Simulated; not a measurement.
# GeO2 (singlet): one geometry, many settings at a displaced geometry (v2)

Aim: run GeO2 (singlet) at one geometry under a spread of methods and options, and see what each costs and gives.

Method: the settings change from run to run; program: unnamed code, Gaussian basis.

28 further runs of the same task are left out: 12 for a known fault of the program, 2 that didn't finish, 14 set aside as unsound or not needed.

### Step 1. The geometry

The geometry is a PBE0/def2-TZVP stationary point (not a proven minimum) with its atoms shifted at random (size 0.100 Å). No spin-orbit coupling is included. The filled d shell of Ge may be among the frozen orbitals whatever the setting's name suggests; the logs give the count.

3 atoms, charge 0, spin multiplicity 1.

Atoms are counted from 1 here; the program's logs count them from 0.

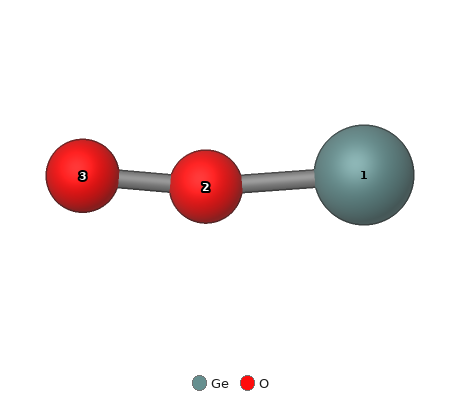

The structure; germanium teal, oxygen red; atoms are numbered from 1 in the order of the file.

### Step 2. MP2 on UHF/cc-pVDZ

in.yaml reads:

```yaml
crystal:
  periodic: [false, false, false]
  atoms:
    - {symbol: Ge, position_ang: [0.084376, 0.005225, 1.540898]}
    - {symbol: O, position_ang: [-0.080498, 0.013599, -0.120509]}
    - {symbol: O, position_ang: [-0.003878, -0.018825, -1.420389]}
basis:
  gaussian: {orbitals: cc-pVDZ}
magnetization: {spin_polarized: true, initial_magnetization: 0}
hamiltonian: {pseudopotentials: {relativity: scalar}}
correlation: {method: mp2, electrons: valence}
```

On the command line:

```sh
dft run in.yaml --threads 1 --pin off --events-out ev --progress --plain --max-ram 2393MiB
```

The log of the run:

```text
Functional definition: HF
  name "HF"
  cite "Fock, Z. Phys. 61, 126 (1930) doi:10.1007/BF01340294"
  parent pbe
  exchange = exact_x
  correlation = 0
591 factors; integrals over basis functions are off by at most 6.4e-4 eV
mean field evaluation 1: about -61005.3612 eV, gradient 2.7e1 eV
mean field evaluation 2: about -61005.4212 eV, gradient 2.8e1 eV
mean field evaluation 4: about -61009.8929 eV, gradient 4.7e0 eV
mean field evaluation 8: about -61010.0977 eV, gradient 4.8e-1 eV
mean field evaluation 16: about -61010.1867 eV, gradient 1.1e0 eV
mean field evaluation 32: about -61010.1035 eV, gradient 2.7e-1 eV
mean field evaluation 64: about -61011.1006 eV, gradient 1.4e-2 eV
mean field evaluation 96: about -61011.0984 eV, gradient 3.8e-1 eV
mean field evaluation 128: about -61004.1453 eV, gradient 3.0e1 eV
mean field evaluation 160: about -61011.0924 eV, gradient 2.6e-6 eV
mean field evaluation 192: about -61011.0925 eV, gradient 4.2e-2 eV
mean field evaluation 224: about -61011.1005 eV, gradient 2.6e-2 eV
mean field evaluation 256: about -61011.0985 eV, gradient 2.2e-2 eV
mean field evaluation 288: about -61010.6738 eV, gradient 3.2e0 eV
mean field evaluation 320: about -61010.8586 eV, gradient 1.6e0 eV
mean field evaluation 352: about -61011.0574 eV, gradient 1.6e0 eV
mean field evaluation 384: about -61011.0960 eV, gradient 4.7e-2 eV
mean field evaluation 416: about -61010.1000 eV, gradient 2.4e-4 eV
mean field -61011.10059757 eV, -2242.1165921515 hartree, gradient 9.3e-10 eV, S^2 0.941452; 17 other end points of the search recorded, 0 dependent functions left out
11 core orbitals not correlated: weight in the atoms' cores, before any rotation towards them, 1.000 or more for the frozen orbitals, at most 0.000 for the correlated occupied ones
reference -61011.10059757 eV, -2242.1165921515 hartree; 13, 13 occupied and 31, 31 virtual orbitals, 591 factors
second order -11.27611285 eV of doubles, -0.00000000 eV of singles
Total energy: -61022.37671042 eV, -2242.5309816555 hartree
Relativity: scalar
```

Wall time 14 s (1 thread of Arm Neoverse V2, shared host).

From the report: ⟨S²⟩ of the determinant 0.941 (pure singlet: 0.00). The determinant is far from a pure spin state, so its energy mixes those of several spin states (harmless only where they are near-degenerate, as at dissociation).

### Step 3. MP2 on RHF/cc-pVDZ

in.yaml reads:

```yaml
crystal:
  periodic: [false, false, false]
  atoms:
    - {symbol: Ge, position_ang: [0.084376, 0.005225, 1.540898]}
    - {symbol: O, position_ang: [-0.080498, 0.013599, -0.120509]}
    - {symbol: O, position_ang: [-0.003878, -0.018825, -1.420389]}
basis:
  gaussian: {orbitals: cc-pVDZ}
magnetization: {spin_polarized: false}
correlation: {method: mp2, electrons: outside_noble_gas}
output: {forces: true}
```

The command is unchanged.

The log of the run:

```text
Functional definition: HF
  name "HF"
  cite "Fock, Z. Phys. 61, 126 (1930) doi:10.1007/BF01340294"
  parent pbe
  exchange = exact_x
  correlation = 0
591 factors; integrals over basis functions are off by at most 6.4e-4 eV
mean field evaluation 1: about -60536.7778 eV, gradient 3.9e1 eV
mean field evaluation 2: about -60537.0269 eV, gradient 3.9e1 eV
mean field evaluation 4: about -60541.4652 eV, gradient 6.6e0 eV
mean field evaluation 8: about -60541.6574 eV, gradient 1.8e0 eV
mean field evaluation 16: about -60541.6764 eV, gradient 1.5e-6 eV
mean field -60541.67644470 eV, -2224.8655727207 hartree, gradient 1.9e-6 eV, S^2 0.000000; 0 other end points of the search recorded, 0 dependent functions left out; unrestricted orbitals would lower it
16 core orbitals not correlated: weight in the atoms' cores, before any rotation towards them, 0.984 or more for the frozen orbitals, at most 0.012 for the correlated occupied ones
reference -60541.67644470 eV, -2224.8655727207 hartree; 8, 8 occupied and 31, 31 virtual orbitals, 591 factors
second order -13.03562946 eV of doubles, -0.00000000 eV of singles
the calculation of the forces begins
Total energy: -60554.71207416 eV, -2225.3446232674 hartree
Atom 0 at     0.084376     0.005225     1.540898 Å, force     0.081559     0.028379     3.183515 eV/Å
Atom 1 at    -0.080498     0.013599    -0.120509 Å, force     0.363884    -0.146900    -5.658662 eV/Å
Atom 2 at    -0.003878    -0.018825    -1.420389 Å, force    -0.445443     0.118521     2.475148 eV/Å
Dipole moment:     0.058610    -0.002434     0.630028 e Å
```

Wall time 1.4 s (1 thread of Arm Neoverse V2, shared host).

### Step 4. BCCD(T)/cc-pVDZ

in.yaml: that of step 3 with these lines changed.

```diff
@@ -8,4 +8,4 @@
   gaussian: {orbitals: cc-pVDZ}
-magnetization: {spin_polarized: false}
-correlation: {method: mp2, electrons: outside_noble_gas}
-output: {forces: true}
+magnetization: {spin_polarized: true, initial_magnetization: 0}
+hamiltonian: {xc: {name: PBE0}}
+correlation: {method: bccd_t, electrons: outside_noble_gas}
```

Launched as before.

The log of the run:

```text
Functional definition: PBE0
  name "PBE0"
  cite "Adamo & Barone, J. Chem. Phys. 110, 6158 (1999) doi:10.1063/1.478522"
  cite "Perdew, Burke & Ernzerhof, Phys. Rev. Lett. 77, 3865 (1996) doi:10.1103/PhysRevLett.77.3865"
  parent pbe
  parameter a = 0.25
  parameter kappa = 0.804
  parameter beta = 0.06672455060314922
  exchange = (1 - a)*pbe_x(kappa = kappa, mu = beta*pi^2/3) + a*exact_x
  correlation = pbe_c(beta = beta)
591 factors; integrals over basis functions are off by at most 6.4e-4 eV
mean field evaluation 1: about -60587.5640 eV, gradient 3.8e1 eV
mean field evaluation 2: about -60587.6324 eV, gradient 3.8e1 eV
mean field evaluation 4: about -60589.9829 eV, gradient 3.9e1 eV
mean field evaluation 8: about -60595.8701 eV, gradient 2.2e-1 eV
mean field evaluation 16: about -60595.8748 eV, gradient 8.8e-5 eV
mean field evaluation 32: about -60595.8772 eV, gradient 7.5e-4 eV
mean field evaluation 64: about -60595.8763 eV, gradient 1.8e-1 eV
mean field evaluation 96: about -60569.3614 eV, gradient 2.3e1 eV
mean field -60595.87723494 eV, -2226.8574150233 hartree, gradient 2.1e-6 eV, S^2 0.080095; 5 other end points of the search recorded, 0 dependent functions left out
16 core orbitals not correlated: weight in the atoms' cores, before any rotation towards them, 0.972 or more for the frozen orbitals, at most 0.021 for the correlated occupied ones
reference -60540.80118497 eV, -2224.8334075186 hartree; 8, 8 occupied and 31, 31 virtual orbitals, 591 factors
second order -14.78070420 eV of doubles, -0.62892214 eV of singles
cycle   1  -10.51221795 eV  change     4.7e0 eV  update   4.5e-1
cycle   2  -13.29130077 eV  change    -2.8e0 eV  update   6.1e-1
cycle   3  -13.59099649 eV  change   -3.0e-1 eV  update   7.7e-2
cycle   4  -13.61845980 eV  change   -2.7e-2 eV  update   4.2e-2
cycle   5  -13.61471223 eV  change    3.7e-3 eV  update   1.6e-2
cycle   6  -13.61726631 eV  change   -2.6e-3 eV  update   8.2e-3
cycle   7  -13.61340356 eV  change    3.9e-3 eV  update   6.5e-3
cycle   8  -13.60832793 eV  change    5.1e-3 eV  update   4.8e-3
cycle   9  -13.60657576 eV  change    1.8e-3 eV  update   4.2e-3
cycle  10  -13.61479284 eV  change   -8.2e-3 eV  update   3.8e-3
cycle  11  -13.61801865 eV  change   -3.2e-3 eV  update   3.0e-3
cycle  12  -13.59634185 eV  change    2.2e-2 eV  update   2.8e-3
cycle  13  -13.62531550 eV  change   -2.9e-2 eV  update   1.6e-3
cycle  14  -13.61609861 eV  change    9.2e-3 eV  update   2.8e-3
cycle  15  -13.61053087 eV  change    5.6e-3 eV  update   1.7e-3
cycle  16  -13.60393094 eV  change    6.6e-3 eV  update   1.0e-3
cycle  17  -13.60079241 eV  change    3.1e-3 eV  update   2.1e-4
cycle  18  -13.60237767 eV  change   -1.6e-3 eV  update   2.5e-4
cycle  19  -13.60280158 eV  change   -4.2e-4 eV  update   4.8e-5
cycle  20  -13.60278879 eV  change    1.3e-5 eV  update   1.9e-5
cycle  21  -13.60275544 eV  change    3.3e-5 eV  update   1.4e-5
cycle  22  -13.60278198 eV  change   -2.7e-5 eV  update   1.2e-5
cycle  23  -13.60275034 eV  change    3.2e-5 eV  update   8.5e-6
cycle  24  -13.60276174 eV  change   -1.1e-5 eV  update   6.1e-6
perturbative correction -1.00747373 eV, -0.0370239766 hartree
WARN: these amplitudes may be one of several solutions (largest doubles amplitude 0.10, level shift 0.25 eV)
Total energy: -60555.41142043 eV, -2225.3703237688 hartree
```

Run time: 13 s. Hardware: 1 thread of Arm Neoverse V2, shared host.

From the report: ⟨S²⟩ of the determinant 0.080 (pure singlet: 0.00); correlation -14.6102 eV; largest double amplitude 0.10. The report flags that the cluster equations may have other roots.

### Step 5. CCSD on UHF/6-31G

in.yaml: that of step 4 with these lines changed.

```diff
@@ -7,5 +7,4 @@
 basis:
-  gaussian: {orbitals: cc-pVDZ}
+  gaussian: {orbitals: 6-31G}
 magnetization: {spin_polarized: true, initial_magnetization: 0}
-hamiltonian: {xc: {name: PBE0}}
-correlation: {method: bccd_t, electrons: outside_noble_gas}
+correlation: {method: ccsd, electrons: valence}
```

Same command.

The log of the run:

```text
Functional definition: HF
  name "HF"
  cite "Fock, Z. Phys. 61, 126 (1930) doi:10.1007/BF01340294"
  parent pbe
  exchange = exact_x
  correlation = 0
408 factors; integrals over basis functions are off by at most 5.6e-4 eV
mean field evaluation 1: about -60527.3165 eV, gradient 2.7e1 eV
mean field evaluation 2: about -60527.3360 eV, gradient 2.7e1 eV
mean field evaluation 4: about -60531.7482 eV, gradient 4.9e0 eV
mean field evaluation 8: about -60531.9773 eV, gradient 7.7e-2 eV
mean field evaluation 16: about -60531.9759 eV, gradient 2.2e-3 eV
mean field evaluation 32: about -60531.9782 eV, gradient 2.7e-1 eV
mean field evaluation 64: about -60533.0126 eV, gradient 5.8e-1 eV
mean field evaluation 96: about -60533.0213 eV, gradient 1.1e-4 eV
mean field evaluation 128: about -60532.8882 eV, gradient 3.1e0 eV
mean field evaluation 160: about -60531.9759 eV, gradient 2.6e-4 eV
mean field evaluation 192: about -60532.6624 eV, gradient 2.5e-2 eV
mean field evaluation 224: about -60533.0183 eV, gradient 3.3e-2 eV
mean field evaluation 256: about -60532.6632 eV, gradient 2.6e-1 eV
mean field evaluation 288: about -60533.0212 eV, gradient 2.3e-2 eV
mean field evaluation 320: about -60533.0213 eV, gradient 7.4e-3 eV
mean field evaluation 352: about -60532.6910 eV, gradient 8.1e-4 eV
mean field evaluation 384: about -60533.0175 eV, gradient 1.1e-2 eV
mean field evaluation 416: about -60531.9695 eV, gradient 3.4e-1 eV
mean field evaluation 448: about -60533.0192 eV, gradient 2.5e-1 eV
mean field evaluation 480: about -60531.9999 eV, gradient 7.4e-1 eV
mean field evaluation 512: about -60531.0309 eV, gradient 1.4e1 eV
mean field evaluation 544: about -60533.0175 eV, gradient 2.3e-3 eV
mean field evaluation 576: about -60532.6910 eV, gradient 1.3e-2 eV
mean field evaluation 608: about -60532.6356 eV, gradient 1.5e0 eV
mean field evaluation 640: about -60533.0158 eV, gradient 2.6e-1 eV
mean field evaluation 672: about -60529.4925 eV, gradient 3.1e0 eV
mean field evaluation 704: about -60527.3800 eV, gradient 2.1e-4 eV
mean field evaluation 736: about -60527.0198 eV, gradient 5.4e-1 eV
mean field evaluation 768: about -60527.3292 eV, gradient 7.6e-3 eV
mean field evaluation 800: about -60525.7679 eV, gradient 9.8e0 eV
mean field evaluation 832: about -60525.8712 eV, gradient 1.5e0 eV
mean field evaluation 864: about -60525.5829 eV, gradient 6.3e0 eV
mean field evaluation 896: about -60526.8091 eV, gradient 3.5e0 eV
mean field evaluation 928: about -60532.6620 eV, gradient 1.1e0 eV
mean field evaluation 960: about -60532.6630 eV, gradient 2.2e-1 eV
mean field evaluation 992: about -60533.0209 eV, gradient 1.1e-1 eV
mean field evaluation 1024: about -60533.0168 eV, gradient 1.3e-1 eV
mean field evaluation 1056: about -60529.0819 eV, gradient 2.7e-1 eV
mean field evaluation 1088: about -60529.0632 eV, gradient 9.1e-3 eV
mean field evaluation 1120: about -60531.9778 eV, gradient 1.4e-1 eV
mean field evaluation 1152: about -60533.0069 eV, gradient 4.2e-1 eV
mean field evaluation 1184: about -60532.6885 eV, gradient 4.0e-1 eV
mean field evaluation 1216: about -60532.6835 eV, gradient 4.2e-1 eV
mean field evaluation 1248: about -60532.9833 eV, gradient 8.0e-1 eV
mean field evaluation 1280: about -60530.5581 eV, gradient 5.6e0 eV
mean field evaluation 1312: about -60531.9848 eV, gradient 1.3e0 eV
mean field evaluation 1344: about -60532.7918 eV, gradient 1.8e0 eV
mean field evaluation 1376: about -60533.0175 eV, gradient 6.2e-4 eV
mean field evaluation 1408: about -60529.9420 eV, gradient 1.8e1 eV
mean field evaluation 1440: about -60532.6910 eV, gradient 3.2e-3 eV
mean field evaluation 1472: about -60529.3296 eV, gradient 1.1e1 eV
mean field evaluation 1504: about -60531.9347 eV, gradient 2.8e0 eV
mean field evaluation 1536: about -60531.9776 eV, gradient 3.4e-2 eV
mean field evaluation 1568: about -60533.0175 eV, gradient 1.3e-2 eV
mean field evaluation 1600: about -60533.0175 eV, gradient 3.1e-3 eV
mean field evaluation 1632: about -60532.6910 eV, gradient 8.9e-3 eV
mean field evaluation 1664: about -60533.0213 eV, gradient 1.1e-2 eV
mean field evaluation 1696: about -60528.6296 eV, gradient 5.8e0 eV
mean field evaluation 1728: about -60524.5798 eV, gradient 1.4e1 eV
mean field -60533.02132982 eV, -2224.5475031155 hartree, gradient 3.8e-10 eV, S^2 0.933353; 22 other end points of the search recorded, 0 dependent functions left out
determinant -60533.02132982 eV, -2224.5475031155 hartree, with singles and doubles -60544.67421892 eV, -2224.9757388913 hartree
determinant -60533.01746855 eV, -2224.5473612163 hartree, with singles and doubles -60544.68754188 eV, -2224.9762285010 hartree
determinant -60532.69101566 eV, -2224.5353642939 hartree, with singles and doubles -60543.62246480 eV, -2224.9370876400 hartree
determinant -60532.66238564 eV, -2224.5343121600 hartree, with singles and doubles -60543.58501237 eV, -2224.9357112887 hartree
determinant -60531.97959231 eV, -2224.5092199681 hartree, with singles and doubles -60544.91660086 eV, -2224.9846462632 hartree
determinant -60531.97590409 eV, -2224.5090844284 hartree, with singles and doubles -60544.92743562 eV, -2224.9850444332 hartree
determinant -60533.02132982 eV, -2224.5475031155 hartree, with singles and doubles -60544.93569165 eV, -2224.9853478366 hartree
determinant -60533.01746855 eV, -2224.5473612163 hartree, with singles and doubles -60544.94198360 eV, -2224.9855790615 hartree
determinant -60531.97959231 eV, -2224.5092199681 hartree, with singles and doubles -60544.94301914 eV, -2224.9856171171 hartree
determinant -60531.97590409 eV, -2224.5090844284 hartree, with singles and doubles -60544.93927073 eV, -2224.9854793656 hartree
11 core orbitals not correlated: weight in the atoms' cores, before any rotation towards them, 1.000 or more for the frozen orbitals, at most 0.000 for the correlated occupied ones
reference -60531.97959231 eV, -2224.5092199681 hartree; 13, 13 occupied and 23, 23 virtual orbitals, 408 factors
second order -13.38100057 eV of doubles, -0.00000000 eV of singles
cycle   1  -12.96341819 eV  change    8.6e-6 eV  update   2.0e-5
WARN: the results are in doubt because among natural orbitals full CI differs from the method by -0.426 eV
Total energy: -60544.94301051 eV, -2224.9856167998 hartree
In doubt: among natural orbitals full CI differs from the method by -0.426 eV
```

It took 30 s on 1 thread of Arm Neoverse V2, shared host.

From the report: ⟨S²⟩ of the determinant 0.091 (pure singlet: 0.00); correlation -12.9634 eV; T1 0.056; largest double amplitude 0.12. Mind the lines of doubt at the end of the log.

### Step 6. NEVPT4(SD)(8,5)/STO-3G

in.yaml: that of step 5 with these lines changed.

```diff
@@ -7,4 +7,3 @@
 basis:
-  gaussian: {orbitals: 6-31G}
-magnetization: {spin_polarized: true, initial_magnetization: 0}
-correlation: {method: ccsd, electrons: valence}
+  gaussian: {orbitals: STO-3G}
+correlation: {method: fic_nevpt4_sd, electrons: valence, active_space: {window: {electrons: 8, orbitals: 5}}}
```

Same command.

The log of the run:

```text
Functional definition: HF
  name "HF"
  cite "Fock, Z. Phys. 61, 126 (1930) doi:10.1007/BF01340294"
  parent pbe
  exchange = exact_x
  correlation = 0
323 factors; integrals over basis functions are off by at most 3.7e-5 eV
mean field evaluation 1: about -59840.1737 eV, gradient 2.9e1 eV
mean field evaluation 2: about -59840.3067 eV, gradient 2.9e1 eV
mean field evaluation 4: about -59844.5929 eV, gradient 8.1e0 eV
mean field evaluation 8: about -59844.9643 eV, gradient 6.7e-2 eV
mean field evaluation 16: about -59831.1823 eV, gradient 3.9e1 eV
mean field evaluation 32: about -59837.8618 eV, gradient 1.4e-4 eV
mean field evaluation 64: about -59840.8652 eV, gradient 2.2e1 eV
mean field -59844.96223562 eV, -2199.2617977868 hartree, gradient 2.4e-6 eV, S^2 0.000000; 10 other end points of the search recorded, 0 dependent functions left out; unrestricted orbitals would lower it
reference -59844.96223562 eV, -2199.2617977868 hartree; 24, 24 occupied and 4, 4 virtual orbitals, 323 factors
state -59846.98285074 eV, -2199.3360540229 hartree
state -59846.98285074 eV, -2199.3360540229 hartree; corrected -59850.31518980 eV, -2199.4585152244 hartree
Total energy: -59850.31518980 eV, -2199.4585152244 hartree
```

Wall time 3.4 s (1 thread of Arm Neoverse V2, shared host).

From the report: 13 determinants; active occupations 2.00, 2.00, 1.99, 1.60, 0.41.

### Step 7. CASCI(6,4)/STO-3G

in.yaml reads:

```yaml
crystal:
  periodic: [false, false, false]
  atoms:
    - {symbol: Ge, position_ang: [0.084376, 0.005225, 1.540898]}
    - {symbol: O, position_ang: [-0.080498, 0.013599, -0.120509]}
    - {symbol: O, position_ang: [-0.003878, -0.018825, -1.420389]}
basis:
  gaussian: {orbitals: STO-3G, point_charges: [{charge: 0.50, position_ang: [4.697, 0.161, -0.370]}]}
correlation: {active_space: {window: {electrons: 6, orbitals: 4}, fixed_orbitals: true}}
accuracy: high
scf: {lower_state_search: full}
output: {forces: true}
```

Same command.

The log of the run:

```text
Functional definition: HF
  name "HF"
  cite "Fock, Z. Phys. 61, 126 (1930) doi:10.1007/BF01340294"
  parent pbe
  exchange = exact_x
  correlation = 0
402 factors; integrals over basis functions are off by at most 3.8e-9 eV
mean field evaluation 1: about -59840.1030 eV, gradient 2.9e1 eV
mean field evaluation 2: about -59840.2583 eV, gradient 2.9e1 eV
mean field evaluation 4: about -59844.5745 eV, gradient 8.3e0 eV
mean field evaluation 8: about -59844.9543 eV, gradient 6.2e-2 eV
mean field evaluation 16: about -59840.9912 eV, gradient 2.2e1 eV
mean field -59844.95142835 eV, -2199.2614006267 hartree, gradient 4.3e-8 eV, S^2 0.000000; 2 other end points of the search recorded, 0 dependent functions left out
reference -59844.95142835 eV, -2199.2614006267 hartree; 24, 24 occupied and 4, 4 virtual orbitals, 402 factors
state -59845.60825826 eV, -2199.2855386809 hartree
the calculation of the forces begins
Total energy: -59845.60825826 eV, -2199.2855386809 hartree
Atom 0 at     0.084376     0.005225     1.540898 Å, force    -1.222600     0.217278    -6.212560 eV/Å
Atom 1 at    -0.080498     0.013599    -0.120509 Å, force     2.010975    -0.464583     5.719716 eV/Å
Atom 2 at    -0.003878    -0.018825    -1.420389 Å, force    -0.757168     0.252534     0.504053 eV/Å
Dipole moment:     0.002349     0.002092     0.619514 e Å
```

Wall time 0.48 s (1 thread of Arm Neoverse V2, shared host).

From the report: 16 determinants; active occupations 2.00, 1.99, 1.91, 0.10.

### Step 8. CASSCF(4,7)/cc-pVDZ

in.yaml reads:

```yaml
crystal:
  periodic: [false, false, false]
  atoms:
    - {symbol: Ge, position_ang: [0.084376, 0.005225, 1.540898]}
    - {symbol: O, position_ang: [-0.080498, 0.013599, -0.120509]}
    - {symbol: O, position_ang: [-0.003878, -0.018825, -1.420389]}
basis:
  gaussian: {orbitals: cc-pVDZ}
correlation: {active_space: {window: {electrons: 4, orbitals: 7}}}
output: {forces: true}
```

The command is unchanged.

The log of the run:

```text
Functional definition: HF
  name "HF"
  cite "Fock, Z. Phys. 61, 126 (1930) doi:10.1007/BF01340294"
  parent pbe
  exchange = exact_x
  correlation = 0
591 factors; integrals over basis functions are off by at most 6.4e-4 eV
mean field evaluation 1: about -60536.7778 eV, gradient 3.9e1 eV
mean field evaluation 2: about -60537.0269 eV, gradient 3.9e1 eV
mean field evaluation 4: about -60541.4652 eV, gradient 6.6e0 eV
mean field evaluation 8: about -60541.6574 eV, gradient 1.8e0 eV
mean field evaluation 16: about -60541.6764 eV, gradient 1.5e-6 eV
mean field -60541.67644470 eV, -2224.8655727207 hartree, gradient 1.9e-6 eV, S^2 0.000000; 0 other end points of the search recorded, 0 dependent functions left out
reference -60541.67644470 eV, -2224.8655727207 hartree; 24, 24 occupied and 31, 31 virtual orbitals, 591 factors
state -60544.08394753 eV, -2224.9540468177 hartree
the calculation of the forces begins
Total energy: -60544.08394753 eV, -2224.9540468177 hartree
Atom 0 at     0.084376     0.005225     1.540898 Å, force    -0.162320     0.021910    -0.643321 eV/Å
Atom 1 at    -0.080498     0.013599    -0.120509 Å, force     0.157932     0.009353     2.853144 eV/Å
Atom 2 at    -0.003878    -0.018825    -1.420389 Å, force     0.004388    -0.031263    -2.209823 eV/Å
Dipole moment:     0.080100     0.003098     1.327567 e Å
```

Run time: 8.5 s. Hardware: 1 thread of Arm Neoverse V2, shared host.

From the report: 441 determinants; active occupations 1.94, 1.94, 0.05, 0.05, 0.00, 0.00, 0.00.

(Part 1 of 2 ends here.)
